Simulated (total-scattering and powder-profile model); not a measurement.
# MgCr₂O₄ on a powder diffractometer, simulated

MgCr₂O₄ (space group I4₁/amd, No. 141), with a = 5.892 Å and c = 8.317 Å. The scan is simulated, not measured: kinematic lines for Cu Kα₁ and Kα₂ radiation, an instrument's peak width, crystallites of 40 nm, a background and counting noise; each point is the mean of five steps.

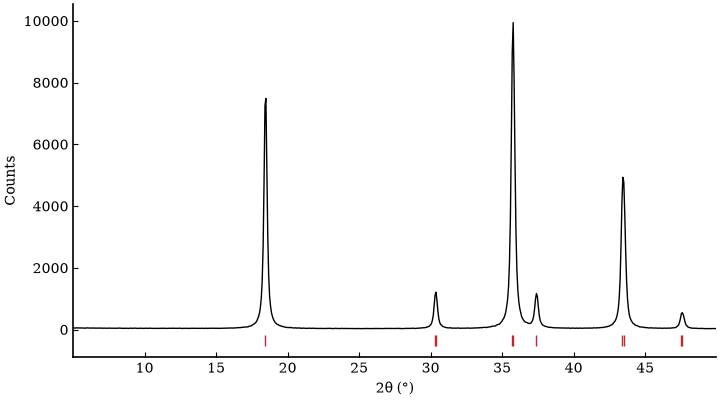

The ticks mark the lines that reach 0.4 % of the strongest. Of the nine that reach 3 % of the strongest, six form maxima of their own and three merge with neighbours. The highest peak, at 35.76°, is made mainly by two lines that merge: (211) and (103). Kα₂ sets a second peak of half the height beside each line, 0.11° higher for (004) at 43.5°, where a line is 0.25° wide, so that the two merge.
